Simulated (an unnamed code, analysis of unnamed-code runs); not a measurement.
# The substitutional impurity Cs_Sc in ScOF (P2_1/c) at charge −1

Aim: the structure, spin and electronic states of Cs_Sc in ScOF (P2_1/c) with charge −1. The model is a cell of 48 host atoms with 1 Sc taken out and 1 Cs put in.

Main program and level: unnamed code; plane-wave PAW DFT, PBEsol; relaxation and single points of a defect supercell at fixed charge in a uniform background.

### 1. The starting structure

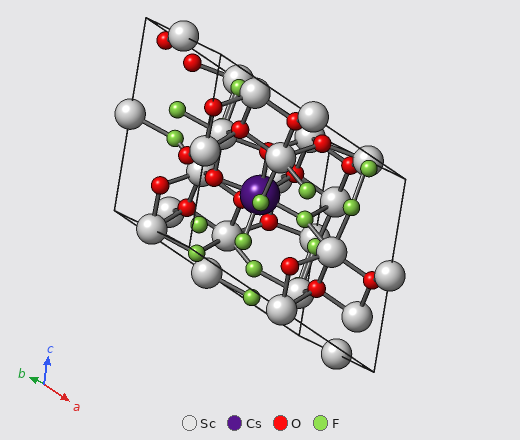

The starting structure, seen slightly off an axis (scandium white, caesium purple, oxygen red, fluorine green). Bonds to atoms that aren't drawn are left out. Some periodic images of atoms are drawn too.

The cell holds 48 atoms: 15 Sc, 1 Cs, 16 O and 16 F. Its edges and angles: a = 9.451 Å, b = 8.407 Å, c = 9.451 Å, α = 109.8°, β = 114.3°, γ = 108.8°. It derives from ScOF (space group P2_1/c). Nearest the centre at fractional (0.620, 0.510, 0.418): Cs12 at 0.00 Å, O28 at 2.06 Å, O32 at 2.08 Å, O21 at 2.08 Å, F33 at 2.12 Å, O20 at 2.12 Å, F39 at 2.19 Å, F43 at 2.26 Å. The cell carries charge −1.

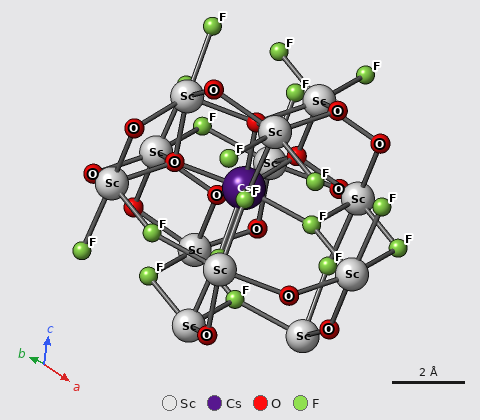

The atoms within 5 Å of the centre.

Screening for the image-charge correction: ε∞ = principal values (3.32, 3.97, 4.06), ε0 = principal values (9.11, 14.46, 15.47), computed on the host (DFPT, PBEsol).

The cell's shortest repeat is 8.4 Å.

Spin is on, and the cell's moment is fixed at 1 μB.

### 2. Geometry, PBEsol

Each atom starts 0.03 Å or so off its site in a random direction. Forces are taken at the zone centre alone. The cell holds 1 electron more than the neutral one, with a uniform background that keeps it neutral on the whole. The electron count is odd, so at least one spin is unpaired; this run locks the moment at 1 μB.

qm1_M1.relax_smeared/input.yaml reads:

```yaml
crystal:
  lattice:
    - [-6.0530124, 5.12448978, 5.14087464]
    - [4.25451339, -5.12448978, 5.1297129]
    - [6.0530124, 5.12448978, -5.14087464]
  atoms:
    - { symbol: Sc, position: [0.38002762, 0.48988169, 0.58187465] }
    - { symbol: Sc, position: [0.38002762, 0.98988169, 0.08187465] }
    - { symbol: Sc, position: [0.88002762, 0.48988169, 0.08187465] }
    - { symbol: Sc, position: [0.88002762, 0.98988169, 0.58187465] }
    - { symbol: Sc, position: [0.09199296, 0.26011831, 0.14014593] }
    - { symbol: Sc, position: [0.09199296, 0.76011831, 0.64014593] }
    - { symbol: Sc, position: [0.59199296, 0.26011831, 0.64014593] }
    - { symbol: Sc, position: [0.59199296, 0.76011831, 0.14014593] }
    - { symbol: Sc, position: [0.11997238, 0.01011831, 0.41812535] }
    - { symbol: Sc, position: [0.11997238, 0.51011831, 0.91812535] }
    - { symbol: Sc, position: [0.61997238, 0.01011831, 0.91812535] }
    - { symbol: Cs, position: [0.61997238, 0.51011831, 0.41812535] }
    - { symbol: Sc, position: [0.40800704, 0.23988169, 0.85985407] }
    - { symbol: Sc, position: [0.40800704, 0.73988169, 0.35985407] }
    - { symbol: Sc, position: [0.90800704, 0.23988169, 0.35985407] }
    - { symbol: Sc, position: [0.90800704, 0.73988169, 0.85985407] }
    - { symbol: O, position: [0.37907509, 0.27782221, 0.64495376] }
    - { symbol: O, position: [0.37907509, 0.77782221, 0.14495376] }
    - { symbol: O, position: [0.87907509, 0.27782221, 0.14495376] }
    - { symbol: O, position: [0.87907509, 0.77782221, 0.64495376] }
    - { symbol: O, position: [0.36713155, 0.47217779, 0.35125288] }
    - { symbol: O, position: [0.36713155, 0.97217779, 0.85125288] }
    - { symbol: O, position: [0.86713155, 0.47217779, 0.85125288] }
    - { symbol: O, position: [0.86713155, 0.97217779, 0.35125288] }
    - { symbol: O, position: [0.12092491, 0.22217779, 0.35504624] }
    - { symbol: O, position: [0.12092491, 0.72217779, 0.85504624] }
    - { symbol: O, position: [0.62092491, 0.22217779, 0.85504624] }
    - { symbol: O, position: [0.62092491, 0.72217779, 0.35504624] }
    - { symbol: O, position: [0.13286845, 0.02782221, 0.64874712] }
    - { symbol: O, position: [0.13286845, 0.52782221, 0.14874712] }
    - { symbol: O, position: [0.63286845, 0.02782221, 0.14874712] }
    - { symbol: O, position: [0.63286845, 0.52782221, 0.64874712] }
    - { symbol: F, position: [0.49316105, 0.30089664, 0.13499776] }
    - { symbol: F, position: [0.49316105, 0.80089664, 0.63499776] }
    - { symbol: F, position: [0.99316105, 0.30089664, 0.63499776] }
    - { symbol: F, position: [0.99316105, 0.80089664, 0.13499776] }
    - { symbol: F, position: [0.33410112, 0.44910336, 0.94226441] }
    - { symbol: F, position: [0.33410112, 0.94910336, 0.44226441] }
    - { symbol: F, position: [0.83410112, 0.44910336, 0.44226441] }
    - { symbol: F, position: [0.83410112, 0.94910336, 0.94226441] }
    - { symbol: F, position: [0.00683895, 0.19910336, 0.86500224] }
    - { symbol: F, position: [0.00683895, 0.69910336, 0.36500224] }
    - { symbol: F, position: [0.50683895, 0.19910336, 0.36500224] }
    - { symbol: F, position: [0.50683895, 0.69910336, 0.86500224] }
    - { symbol: F, position: [0.16589888, 0.05089664, 0.05773559] }
    - { symbol: F, position: [0.16589888, 0.55089664, 0.55773559] }
    - { symbol: F, position: [0.66589888, 0.05089664, 0.55773559] }
    - { symbol: F, position: [0.66589888, 0.55089664, 0.05773559] }
  host:
    repeats: [1, 1, 1]
    atoms:
      - { symbol: Sc, position: [0.38002762, 0.48988169, 0.58187465] }
      - { symbol: Sc, position: [0.38002762, 0.98988169, 0.08187465] }
      # ... 46 more atoms of the perfect host
total_charge: -1
basis:
  ecutwfc: 420
  xc_grid: 2
hamiltonian:
  xc: pbesol
kpoints:
  mp_grid: { grid: [1, 1, 1] }
magnetization:
  spin_polarized: true
  initial_magnetization: 1
  spin_locking: { lock_magnetization: hard }
scf:
  occupations: { method: fermi_dirac, width: 0.01 }
  max_iter: 60
output:
  forces: true
  charged_corrections:
    epsilon: [[3.33, 0.0, -0.09], [0.0, 4.06, 0.0], [-0.09, 0.0, 3.96]]
    static_epsilon: [[9.23, 0.0, -0.78], [0.0, 15.47, 0.0], [-0.78, 0.0, 14.34]]
    defect_position: [0.619877, 0.51003, 0.417661]
relax:
  f_tol: 0.01
  max_steps: 80
  random_displacement: { amplitude: 0.03, seed: 391 }
checkpoint:
  write: "../qm1_M1.relax_smeared.run"
  compress: false
  write_wavefunctions: true
  write_every: 100000
```

The run is started by

```sh
$ dft run input.yaml --threads 4 --pin off --max-ram 7536MiB --backend cpu --events-out ev --progress --plain --runs-dir out
```

Numbers of over 12 decimals in the logs are rounded to 6 here.

Output:

```text
[... repeated set-up lines and file paths are left out, and long positions are rounded to six places ...]
Engine: dft, aarch64-unknown-linux-gnu
Pseudopotentials: kind: paw
Pseudopotential: Sc, paw, valence charge 11, recommended cutoff 420 eV (normal), Sc.paw
Pseudopotential: Cs, paw, valence charge 9, recommended cutoff 420 eV (normal), Cs.paw
Pseudopotential: O, paw, valence charge 6, recommended cutoff 420 eV (normal), O.paw
Pseudopotential: F, paw, valence charge 7, recommended cutoff 420 eV (normal), F.paw
Functional definition: PBEsol
  exchange = pbesol_x
  correlation = pbesol_c
Crystal: 48 atoms, lattice volume = 542.398 Å³
Basis set: ecut = 420 eV, 10587 PW (Γ), exchange–correlation on 128×120×128 points (8 copies of the dense FFT grid, shifted against one another)
Bands: 240, of which v1, the nominal top of the filled ones, is band 192 counted from 1 (191 counted from 0)
Symmetry: 1 space group operations
k-points: 1
Non-local potential: Sc, projectors of the file, l = 0: 3, l = 1: 2, l = 2: 3, l = 3: 1
Non-local potential: Cs, projectors of the file, l = 0: 3, l = 1: 2, l = 2: 2, l = 3: 2
Non-local potential: O, projectors of the file, l = 0: 2, l = 1: 2, l = 2: 1
Non-local potential: F, projectors of the file, l = 0: 2, l = 1: 2, l = 2: 1
PAW form: soft (Blöchl's): semilocal exchange-correlation on the pseudo side does not see the compensation charge
PAW frozen core: Sc, regenerated for the run's functional, and the local potential with it (the file was generated under x = pbe(κ = 0.804, μ = 0.219515), c = pbe(β = 0.066725))
PAW frozen core: Cs, regenerated for the run's functional, and the local potential with it (the file was generated under x = pbe(κ = 0.804, μ = 0.219515), c = pbe(β = 0.066725))
PAW frozen core: O, regenerated for the run's functional, and the local potential with it (the file was generated under x = pbe(κ = 0.804, μ = 0.219515), c = pbe(β = 0.066725))
PAW frozen core: F, regenerated for the run's functional, and the local potential with it (the file was generated under x = pbe(κ = 0.804, μ = 0.219515), c = pbe(β = 0.066725))
PAW one-centre angular grid: Sc, 590 points (default); XC on 64 Gauss nodes
PAW one-centre angular grid: Cs, 194 points (default); XC on 64 Gauss nodes
PAW one-centre angular grid: O, 110 points (default); XC on 64 Gauss nodes
PAW one-centre angular grid: F, 110 points (default); XC on 64 Gauss nodes
Initial density: superposition of atomic densities (chi_scale 0.1, normalization cell, long waves kept (reshape's long-wave potential 0.02 eV rms))
Starting moments: Σ|m| = 1 μB on 48 of 48 sites
Initial wavefunctions: pseudopotential atomic-orbital guess
Functional: x = pbesol(κ = 0.804, μ = 0.123457), c = pbesol(β = 0.046)
SCF iter   1: F=—  HF=-59073.788690 eV  |F-HF|=—  |Δ(HF+E_count)|=         —  Δρ=1.19e-1 (↑1.19e-1 ↓1.19e-1)  dr2=3.81e2  dr2_m=8.73e-2  M=1.000 μB ∫|m|=1.024 μB  β_m=0.30  ethr=3.10e-3  ⟨swp⟩=6.0  Hψ=1820  notcnv=0  defer=44
preconditioner: auto → Kerker (q_TF=auto, 2.575 Å⁻¹)  [metal: Δε(μ)=0.012 eV  Ē_g=10.893 eV  σ=0.010 eV  W_gap=0.29  n_scr=154 (ndim 8)  ℏωp=25.9 eV  f_vac=0.000  D(μ)=45.80/eV (n_scr^D=554)]
spin=Collinear: Kerker preconditioning applied to the charge; magnetization (m = ρ↑ − ρ↓) channel mixes plain (no charge-response kernel on spin).
SCF iter   2: F=—  HF=-59087.569288 eV  |F-HF|=—  |Δ(HF+E_count)|=    1.38e1  Δρ=3.98e-2 (↑3.96e-2 ↓3.98e-2)  dr2=9.24e1  dr2_m=5.44e-2  M=1.000 μB ∫|m|=1.027 μB  β_m=0.38  ethr=3.10e-3  ⟨swp⟩=4.0  Hψ=950  notcnv=0  defer=82
SCF iter   3: F=—  HF=-59103.329106 eV  |F-HF|=—  |Δ(HF+E_count)|=    1.58e1  Δρ=2.17e-2 (↑2.17e-2 ↓2.16e-2)  dr2=3.59e1  dr2_m=3.23e-2  M=1.000 μB ∫|m|=1.041 μB  β_m=0.69  ethr=3.10e-3  ⟨swp⟩=3.0  Hψ=840  notcnv=0  defer=82
SCF iter   4: F=—  HF=-59106.039240 eV  |F-HF|=—  |Δ(HF+E_count)|=    2.71e0  Δρ=1.31e-2 (↑1.29e-2 ↓1.31e-2)  dr2=5.00e0  dr2_m=9.81e-3  M=1.000 μB ∫|m|=1.089 μB  β_m=0.72  ethr=3.10e-3  ⟨swp⟩=4.0  Hψ=856  notcnv=0  defer=78
SCF iter   5: F=—  HF=-59106.603389 eV  |F-HF|=—  |Δ(HF+E_count)|=   5.64e-1  Δρ=6.52e-3 (↑6.41e-3 ↓6.52e-3)  dr2=1.22e0  dr2_m=6.54e-3  M=1.000 μB ∫|m|=1.094 μB  β_m=0.81  ethr=1.30e-3  ⟨swp⟩=2.0  Hψ=832  notcnv=0  defer=78
SCF iter   6: F=—  HF=-59107.275638 eV  |F-HF|=—  |Δ(HF+E_count)|=   6.72e-1  Δρ=2.83e-3 (↑2.81e-3 ↓2.83e-3)  dr2=2.97e-1  dr2_m=7.69e-4  M=1.000 μB ∫|m|=1.078 μB  β_m=0.88  ethr=3.18e-4  ⟨swp⟩=4.0  Hψ=740  notcnv=0  defer=78
SCF iter   7: F=—  HF=-59107.288465 eV  |F-HF|=—  |Δ(HF+E_count)|=         —  Δρ=1.52e-3 (↑1.50e-3 ↓1.52e-3)  dr2=6.85e-2  dr2_m=7.15e-5  M=1.000 μB ∫|m|=1.077 μB  β_m=0.88  ethr=7.76e-5  ⟨swp⟩=4.0  Hψ=784  notcnv=0  defer=78
Mixer restart at iter 7: flushing history
SCF iter   8: F=—  HF=-59107.306066 eV  |F-HF|=—  |Δ(HF+E_count)|=   1.76e-2  Δρ=1.32e-3 (↑1.29e-3 ↓1.32e-3)  dr2=2.37e-2  dr2_m=1.40e-4  M=1.000 μB ∫|m|=1.076 μB  β_m=0.83  ethr=1.79e-5  ⟨swp⟩=7.0  Hψ=828  notcnv=0  defer=78
SCF iter   9: F=—  HF=-59107.308695 eV  |F-HF|=—  |Δ(HF+E_count)|=   2.63e-3  Δρ=5.76e-4 (↑5.64e-4 ↓5.76e-4)  dr2=7.09e-3  dr2_m=2.45e-5  M=1.000 μB ∫|m|=1.076 μB  β_m=0.83  ethr=6.18e-6  ⟨swp⟩=2.0  Hψ=762  notcnv=0  defer=78
SCF iter  10: F=—  HF=-59107.309470 eV  |F-HF|=—  |Δ(HF+E_count)|=   7.75e-4  Δρ=2.11e-4 (↑1.66e-4 ↓2.11e-4)  dr2=1.05e-3  dr2_m=2.41e-5  M=1.000 μB ∫|m|=1.076 μB  β_m=0.83  ethr=1.85e-6  ⟨swp⟩=2.0  Hψ=732  notcnv=0  defer=78
SCF iter  11: F=—  HF=-59107.309828 eV  |F-HF|=—  |Δ(HF+E_count)|=   3.57e-4  Δρ=6.44e-5 (↑6.44e-5 ↓6.23e-5)  dr2=9.52e-5  dr2_m=1.35e-7  M=1.000 μB ∫|m|=1.076 μB  β_m=0.82  ethr=2.74e-7  ⟨swp⟩=2.0  Hψ=725  notcnv=0  defer=78
SCF iter  12: F=—  HF=-59107.309881 eV  |F-HF|=—  |Δ(HF+E_count)|=   5.32e-5  Δρ=2.82e-5 (↑2.69e-5 ↓2.82e-5)  dr2=1.29e-5  dr2_m=3.65e-8  M=1.000 μB ∫|m|=1.076 μB  β_m=0.74  ethr=2.48e-8  ⟨swp⟩=2.0  Hψ=743  notcnv=0  defer=78
SCF iter  13: F=—  HF=-59107.309888 eV  |F-HF|=—  |Δ(HF+E_count)|=   7.46e-6  Δρ=5.61e-6 (↑5.14e-6 ↓5.61e-6)  dr2=7.07e-7  dr2_m=1.98e-8  M=1.000 μB ∫|m|=1.076 μB  β_m=0.87  ethr=3.36e-9  ⟨swp⟩=2.0  Hψ=717  notcnv=0  defer=78
SCF iter  14: F=—  HF=-59107.309889 eV  |F-HF|=—  |Δ(HF+E_count)|=   1.06e-6  Δρ=7.10e-6 (↑2.30e-6 ↓7.10e-6)  dr2=4.31e-7  dr2_m=4.60e-8  M=1.000 μB ∫|m|=1.076 μB  β_m=0.87  ethr=1.85e-10  ⟨swp⟩=1.5  Hψ=1184  notcnv=0
SCF iter  15: F=-59107.309889 eV  HF=-59107.309889 eV  |F-HF|=1.16e-7  |Δ(HF+E_count)|=   4.31e-8  Δρ=4.05e-6 (↑1.74e-6 ↓4.05e-6)  dr2=1.53e-7  dr2_m=1.18e-8  M=1.000 μB ∫|m|=1.076 μB  ethr=1.13e-10  ⟨swp⟩=3.0  Hψ=961  notcnv=0
SCF 1 converged in 15 iterations: F = -59107.309889 eV  dr2 = 1.53e-7
[...]
SCF iter   1: F=—  HF=-59114.649355 eV  |F-HF|=—  |Δ(HF+E_count)|=         —  Δρ=1.67e-4 (↑1.65e-4 ↓1.67e-4)  dr2=3.90e-4  dr2_m=4.05e-6  M=1.000 μB ∫|m|=1.151 μB  β_m=0.65  ethr=9.07e-7  ⟨swp⟩=4.0  Hψ=1058  notcnv=0  defer=80
SCF iter   2: F=—  HF=-59114.648873 eV  |F-HF|=—  |Δ(HF+E_count)|=   4.83e-4  Δρ=6.12e-5 (↑5.66e-5 ↓6.12e-5)  dr2=4.68e-5  dr2_m=1.68e-6  M=1.000 μB ∫|m|=1.151 μB  β_m=0.59  ethr=1.02e-7  ⟨swp⟩=2.0  Hψ=749  notcnv=0  defer=80
SCF iter   3: F=—  HF=-59114.648865 eV  |F-HF|=—  |Δ(HF+E_count)|=   8.04e-6  Δρ=2.02e-5 (↑2.02e-5 ↓1.92e-5)  dr2=4.57e-6  dr2_m=3.79e-7  M=1.000 μB ∫|m|=1.151 μB  β_m=0.63  ethr=1.22e-8  ⟨swp⟩=2.0  Hψ=695  notcnv=0  defer=80
SCF iter   4: F=—  HF=-59114.648865 eV  |F-HF|=—  |Δ(HF+E_count)|=   3.37e-7  Δρ=6.75e-6 (↑6.31e-6 ↓6.75e-6)  dr2=6.69e-7  dr2_m=3.03e-8  M=1.000 μB ∫|m|=1.151 μB  β_m=0.72  ethr=1.19e-9  ⟨swp⟩=2.0  Hψ=698  notcnv=0  defer=80
SCF iter   5: F=—  HF=-59114.648865 eV  |F-HF|=—  |Δ(HF+E_count)|=   3.22e-7  Δρ=2.69e-6 (↑1.63e-6 ↓2.69e-6)  dr2=1.00e-7  dr2_m=6.11e-9  M=1.000 μB ∫|m|=1.151 μB  β_m=0.86  ethr=1.75e-10  ⟨swp⟩=2.0  Hψ=711  notcnv=0  defer=80
SCF iter   6: F=—  HF=-59114.648865 eV  |F-HF|=—  |Δ(HF+E_count)|=   5.02e-8  Δρ=1.19e-6 (↑1.10e-6 ↓1.19e-6)  dr2=2.19e-8  dr2_m=7.13e-10  M=1.000 μB ∫|m|=1.151 μB  β_m=0.86  ethr=2.62e-11  ⟨swp⟩=2.0  Hψ=699  notcnv=0  defer=80
SCF iter   7: F=—  HF=-59114.648865 eV  |F-HF|=—  |Δ(HF+E_count)|=   9.79e-9  Δρ=3.74e-6 (↑6.27e-7 ↓3.74e-6)  dr2=1.11e-7  dr2_m=1.58e-8  M=1.000 μB ∫|m|=1.151 μB  β_m=0.80  ethr=5.73e-12  ⟨swp⟩=3.0  Hψ=752  notcnv=0  defer=80
iter 8 did not close the SCF: its close was put off for a magnetic moment that had not settled (scf_convergence_deferred on its scf_iter line)
SCF iter   8: F=-59114.648865 eV  HF=-59114.648865 eV  |F-HF|=7.81e-9  |Δ(HF+E_count)|=   4.48e-9  Δρ=1.15e-6 (↑2.04e-7 ↓1.15e-6)  dr2=9.86e-9  dr2_m=1.75e-9  M=1.000 μB ∫|m|=1.151 μB  β_m=0.90  ethr=5.73e-12  ⟨swp⟩=1.0  Hψ=1182  notcnv=0
iter 9 did not close the SCF: its close was put off for a magnetic moment that had not settled (scf_convergence_deferred on its scf_iter line)
SCF iter   9: F=-59114.648865 eV  HF=-59114.648865 eV  |F-HF|=1.43e-8  |Δ(HF+E_count)|=  2.76e-10  Δρ=1.45e-6 (↑9.33e-8 ↓1.45e-6)  dr2=1.69e-8  dr2_m=2.49e-9  M=1.000 μB ∫|m|=1.151 μB  β_m=0.82  ethr=2.58e-12  ⟨swp⟩=1.0  Hψ=1100  notcnv=0
SCF iter  10: F=-59114.648865 eV  HF=-59114.648865 eV  |F-HF|=1.08e-9  |Δ(HF+E_count)|=  5.31e-10  Δρ=4.17e-7 (↑6.24e-8 ↓4.17e-7)  dr2=1.32e-9  dr2_m=2.29e-10  M=1.000 μB ∫|m|=1.151 μB  ethr=2.58e-12  ⟨swp⟩=1.0  Hψ=968  notcnv=0
SCF 15 converged in 10 iterations: F = -59114.648865 eV  dr2 = 1.32e-9
relax step  15: F+E_penalty+E_count = -59114.64886543 eV  Δ(F+E_penalty+E_count) = -1.429e-4 eV  max|allowed force component| = 4.821e-3 eV/Å  Δτ_max = 0.0051 Å  (10 SCF iters, accepted)
NSCF: frozen V_eff on 1 k-points
the band table was solved once a step of the walk had ended and its energy, with any forces and stress, was formed, with the checks that follow a solve (1934 applications of the Hamiltonian). They found nothing against the state; [...]
SCF converged after 10 iterations
Stability checked in part: among states of this total moment the steps that led to this state did not find it unstable. No probe was made; neither looks for a lower state of another moment (fixed_total_moment; see scf.lower_state_search)
Magnetization: 1.0000 μB (192.0000 up, 191.0000 down)
Absolute magnetization: 1.1564 μB (∫|ρ↑−ρ↓|, with the PAW one-centre terms)
Spin contamination: 0.0024 ħ² per cell (⟨S²⟩ above its minimum at these occupations)
Per-site moments (μB) at R_I (Å): [(-0.00352439, 0.833863), (-0.000763523, 0.832329), (-0.00105453, 0.852792), [... 45 left out ...]
Free energy (F): -59114.648865 eV
Harris-Foulkes:  -59114.648865 eV  (|F-HF|=1.08e-9)
Internal energy: -59114.648202 eV  (E = F + TS)
E sigma→0 (E₀):  -59114.648534 eV
Entropy (-TS):   -0.000663 eV (-0.014 meV/atom)
Fermi energy:    7.985397 (↑ 10.080359, ↓ 7.985397) eV
--- Per-component energies (eV) ---
  E_band       = -2545.849911
  E_kinetic    = 10252.924975
  E_local      = -25785.786771  (includes V_loc(G=0)·N_el)
  E_nonlocal   = 3182.395785
  E_hartree    = 9204.401883
  E_xc         = -4201.088246
  E_vxc        = -5245.845199  (∫ρ·V_xc dr)
  E_paw        = -24485.546158  (= ΣΔE_a)
  E_vpaw       = -3358.414872  (= ΣTr[D̂ρ^β])
  E_aug_tail   = 0.072425  (compensation charges beyond the density's cutoff)
  E_ewald      = -27285.345321
  E_core_change = 3.323224  (= ΣΔE_core)
  E_smearing   = -0.000663  (= −TS)
  E_closure    = -0.000000  (closes the sum)
  E_deformation_potential = -18.201006  (in the stress; not in F)
  Σ components = -59114.648865   (vs F -59114.648865, Δ=0.00e0)
--- Forces (eV/Å), atoms counted from 1 ---
  atom   1  Sc    -0.00063437     0.00062449    -0.00084031
  atom   2  Sc    -0.00130521    -0.00007626    -0.00297576
  [... 9 atoms left out ...]
  atom  12  Cs     0.00019759    -0.00065312     0.00358120
  [... 1 atom left out ...]
  atom  14  Sc    -0.00131325     0.00163966     0.00348640
  [... 1 atom left out ...]
  atom  16  Sc    -0.00006089     0.00318005    -0.00301004
  [... 3 atoms left out ...]
  atom  20  O     -0.00176777    -0.00076194    -0.00043654
  atom  21  O      0.00232634    -0.00026503    -0.00018203
  [... 6 atoms left out ...]
  atom  28  O      0.00107586    -0.00008814    -0.00036212
  [... 3 atoms left out ...]
  atom  32  O     -0.00111701     0.00112127     0.00134753
  atom  33  F     -0.00023538     0.00034754    -0.00050971
  [... 5 atoms left out ...]
  atom  39  F     -0.00038415    -0.00003718     0.00006131
  [... 3 atoms left out ...]
  atom  43  F      0.00053510    -0.00101613    -0.00274574
  [... 5 atoms left out ...]
  max |Σ_I F_I| component: 5.98e-6 eV/Å
--- Charged-cell corrections in eV (Makov–Payne, q = -1.000 e, ε = [[9.230, 0.000, -0.780], [0.000, 15.470, 0.000], [-0.780, 0.000, 14.340]]) ---
  F (periodic)     = -59114.648865  (uncorrected; the corrections below are reported, never added to it)
  E_corr1          = +0.200481  (monopole, q²α_M/2ε̄L, of the cell on which ε is isotropic)
  F Makov-Payne    = -59114.448385  (F + E_corr1; no measured alignment; for a localised charge, not one spread in a band: unchecked)
  no potential alignment in this run, which stands beside a crystal: run the host's input off dft write-host-input, and read the two finished runs by dft place-levels (neither reads a slab, a wire or a sheet, whose cell leaves a vacuum)
--- Band table (eV) ---
  k-point 0 ↑: bands = ["-39.3511", "-39.3077", "-39.2808", "-39.2596", [... 232 left out ...] "14.3761", "14.4152", "14.4408", "14.5246"]
  k-point 0 ↓: bands = ["-39.3521", "-39.3047", "-39.2819", "-39.2608", [... 232 left out ...] "14.3796", "14.4203", "14.4457", "14.5307"]
--- Relaxed structure (15 steps of the walk, 14 accepted, 0 SCFs on fresh bases) ---
  F+E_penalty+E_count = -59114.64886543 eV   max|allowed force component| = 4.821e-3 eV/Å
  atoms:
    - { symbol: Sc, position: [0.391047, 0.498576, 0.583240] }
    - { symbol: Sc, position: [0.367983, 0.988014, 0.078636] }
    [... 9 atoms left out ...]
    - { symbol: Cs, position: [0.626810, 0.459977, 0.329491] }
    [... 1 atom left out ...]
    - { symbol: Sc, position: [0.407982, 0.747419, 0.366134] }
    [... 1 atom left out ...]
    - { symbol: Sc, position: [0.906616, 0.739980, 0.853740] }
    [... 3 atoms left out ...]
    - { symbol: O, position: [0.912660, 0.810384, 0.671780] }
    - { symbol: O, position: [0.355861, 0.484636, 0.351335] }
    [... 6 atoms left out ...]
    - { symbol: O, position: [0.625287, 0.763458, 0.361864] }
    [... 3 atoms left out ...]
    - { symbol: O, position: [0.637087, 0.530161, 0.659801] }
    - { symbol: F, position: [0.313523, 0.207875, 0.009333] }
    [... 5 atoms left out ...]
    - { symbol: F, position: [0.900034, 0.456410, 0.512622] }
    [... 3 atoms left out ...]
    - { symbol: F, position: [0.478831, 0.155273, 0.362003] }
    [... 5 atoms left out ...]
```

It took 2.5 min on 4 threads of Arm Neoverse V1, shared host; peak memory 1.2 GiB.

(Continued in part 2 of 2.)

[Logs are printed without paths, hosts, clocks, repeated set-up lines and the standing remarks that a program may print on its own settings, such as how far it seeks lower states.]

[Hosts, paths, dates, database ids (printed as entryN), source tags and the programs' standing remarks are cut or masked in the printed files.]

[A defect's name tells the site on which it was built; relaxed atoms can leave that site.]

[For some hosts the program warned that the k-mesh of the response run may be too coarse for force constants and the static dielectric constant; such warnings are not shown here.]
